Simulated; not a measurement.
Geometry relaxation, with input and output: HF

System: HF.
Method: RKS PBE0-D4/def2-TZVP.

Figures and captions count atoms from 1; the log counts them from 0 in places.

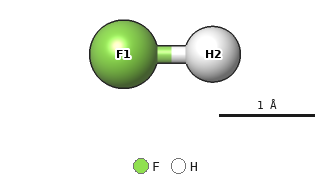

Fig. 1: The structure as given in the input (ball-and-stick view, seen on its broad side; atoms are numbered from 1 in the order of the input). Bond lengths as drawn: F–H 0.93 Å.

## Input file
```yaml
crystal:
  periodic: [false, false, false]
  atoms:
    - {symbol: F, position_ang: [-0.679824, 2.638352, 1.878394]}
    - {symbol: H, position_ang: [-0.790881, 2.204141, 1.058906]}
basis:
  gaussian: {orbitals: def2-TZVP}
hamiltonian: {xc: pbe0, dispersion: d4}
relax: {f_tol: 0.005, max_steps: 200}
```

Machine: 4 CPU threads, shared host.

Launch command:
```bash
dft run in.yaml --threads 4 --pin off --events-out ev --progress --plain --max-ram 66560MiB --backend cpu
```

## What the program printed
```
Functional definition: PBE0
  name "PBE0"
  cite "Adamo & Barone, J. Chem. Phys. 110, 6158 (1999) doi:10.1063/1.478522"
  cite "Perdew, Burke & Ernzerhof, Phys. Rev. Lett. 77, 3865 (1996) doi:10.1103/PhysRevLett.77.3865"
  parent pbe
  parameter a = 0.25
  parameter kappa = 0.804
  parameter beta = 0.06672455060314922
  exchange = (1 - a)*pbe_x(kappa = kappa, mu = beta*pi^2/3) + a*exact_x
  correlation = pbe_c(beta = beta)
200 factors; their error is unknown
mean field evaluation 1: about -2730.4151 eV, gradient 3.1e1 eV
mean field evaluation 2: about -2729.1064 eV, gradient 4.6e1 eV
mean field evaluation 4: about -2731.7833 eV, gradient 1.3e-1 eV
mean field evaluation 8: about -2731.7960 eV, gradient 1.1e-2 eV
mean field -2731.79595249 eV, -100.3916495764 hartree, gradient 6.8e-6 eV, S^2 0.000000; 0 other end points of the search recorded, 0 dependent functions left out
the calculation of the forces begins
reference -2731.79596114 eV, -100.3916498939 hartree; 5, 5 occupied and 32, 32 virtual orbitals, 200 factors
relax step   1: F+E_penalty+E_count = -2731.79747037 eV  Δ(F+E_penalty+E_count) = +0.000e0 eV  max|allowed force component| = 7.084e-1 eV/Å  Δτ_max = 0.0000 Å  (21 SCF iters, accepted)
these checks for a lower state are left out or cut short: starts, cluster_reference, orbital_swaps, neighbouring_geometries, increment
200 factors; their error is unknown
mean field evaluation 16: about -2731.7888 eV, gradient 1.3e-3 eV
mean field -2731.80144202 eV, -100.3918513127 hartree, gradient 2.5e-5 eV, S^2 0.000000; 0 other end points of the search recorded, 0 dependent functions left out
the calculation of the forces begins
reference -2731.80145050 eV, -100.3918516244 hartree; 5, 5 occupied and 32, 32 virtual orbitals, 200 factors
relax step   2: F+E_penalty+E_count = -2731.80295627 eV  Δ(F+E_penalty+E_count) = -5.486e-3 eV  max|allowed force component| = 1.539e-1 eV/Å  Δτ_max = 0.0055 Å  (25 SCF iters, accepted)
these checks for a lower state are left out or cut short: starts, cluster_reference, orbital_swaps, neighbouring_geometries, increment
200 factors; their error is unknown
mean field -2731.80169965 eV, -100.3918607806 hartree, gradient 2.5e-5 eV, S^2 0.000000; 0 other end points of the search recorded, 0 dependent functions left out
the calculation of the forces begins
reference -2731.80170809 eV, -100.3918610906 hartree; 5, 5 occupied and 32, 32 virtual orbitals, 200 factors
relax step   3: F+E_penalty+E_count = -2731.80321291 eV  Δ(F+E_penalty+E_count) = -2.566e-4 eV  max|allowed force component| = 5.711e-3 eV/Å  Δτ_max = 0.0015 Å  (25 SCF iters, accepted)
these checks for a lower state are left out or cut short: starts, cluster_reference, orbital_swaps, neighbouring_geometries, increment
200 factors; their error is unknown
mean field evaluation 32: about -2731.7890 eV, gradient 2.0e-5 eV
mean field -2731.80169996 eV, -100.3918607918 hartree, gradient 2.5e-5 eV, S^2 0.000000; 0 other end points of the search recorded, 0 dependent functions left out
the calculation of the forces begins
reference -2731.80170840 eV, -100.3918611018 hartree; 5, 5 occupied and 32, 32 virtual orbitals, 200 factors
relax step   4: F+E_penalty+E_count = -2731.80321326 eV  Δ(F+E_penalty+E_count) = -3.436e-7 eV  max|allowed force component| = 7.034e-4 eV/Å  Δτ_max = 0.0001 Å  (25 SCF iters, accepted)
```

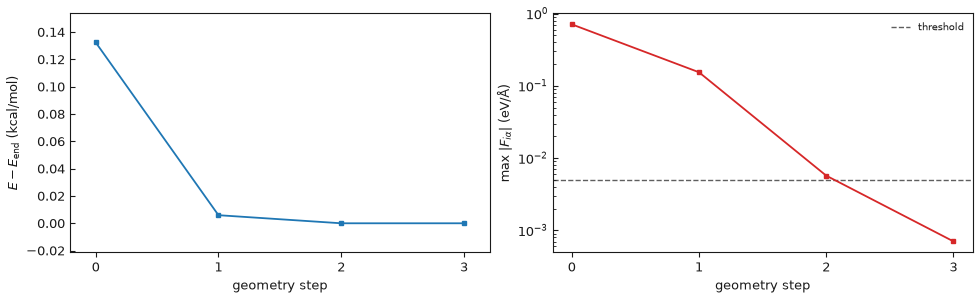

Fig. 2: Progress of the relaxation, step by step (the first geometry is step 0 here and step 1 in the log). The energy falls by 0.13 kcal/mol in 3 geometry steps. Largest force component: 0.71 eV/Å at the start, 0.0007 eV/Å at the end. The largest moves after the best rigid fit, 0.007 Å, are those of F1 and H2. By element the largest moves are F 0.007 Å, H 0.007 Å. Among the contacts that change: F1–H2 0.934 → 0.920 Å. (Atoms are counted from 1 in the order of the input.)

```
200 factors; their error is unknown
mean field -2731.80169996 eV, -100.3918607918 hartree, gradient 2.5e-5 eV, S^2 0.000000; 1 other end points of the search recorded, 0 dependent functions left out
the calculation of the forces begins
reference -2731.80170840 eV, -100.3918611018 hartree; 5, 5 occupied and 32, 32 virtual orbitals, 200 factors
Total energy: -2731.80322169 eV, -100.3919167145 hartree
Atom 0 at    -0.680655     2.635104     1.872263 Å, force    -0.000095    -0.000373    -0.000703 eV/Å
Atom 1 at    -0.790050     2.207389     1.065037 Å, force     0.000095     0.000373     0.000703 eV/Å
Dipole moment:    -0.047658    -0.186335    -0.351670 e Å
```

## Trajectory as extended XYZ (Å, eV, eV/Å), 4 frames, from step=1 to step=4
```
2
Properties=species:S:1:pos:R:3:forces:R:3 step=1 energy=-2731.79747
F    -0.6798    2.6384    1.8784   -0.0960  -0.3753  -0.7084
H    -0.7909    2.2041    1.0589    0.0960   0.3753   0.7084
2
Properties=species:S:1:pos:R:3:forces:R:3 step=2 energy=-2731.80296
F    -0.6805    2.6358    1.8735   -0.0209  -0.0815  -0.1539
H    -0.7902    2.2067    1.0638    0.0209   0.0815   0.1539
2
Properties=species:S:1:pos:R:3:forces:R:3 step=3 energy=-2731.80321
F    -0.6807    2.6351    1.8722    0.0008   0.0030   0.0057
H    -0.7900    2.2074    1.0651   -0.0008  -0.0030  -0.0057
2
Properties=species:S:1:pos:R:3:forces:R:3 step=4 energy=-2731.80321
F    -0.6807    2.6351    1.8723   -0.0001  -0.0004  -0.0007
H    -0.7901    2.2074    1.0650    0.0001   0.0004   0.0007
```

## Key numbers

| quantity | value |
| --- | --- |
| outcome | converged |
| total energy | −2731.8032 eV |
| mean-field energy | −2731.8017 eV |
| dispersion energy | −0.0015 eV |
| SCF solution under orbital rotations | stable |
| largest force (length of the vector) at the end | 0.001 eV/Å |
| dipole moment | 1.93 D |
| wall time | 0.55 s (CPU time 1.4 s) |
| peak memory | 1.5 GiB |

Hardware: 4 threads of AMD EPYC 7R13. The machine was shared with other jobs. The program was a development build.
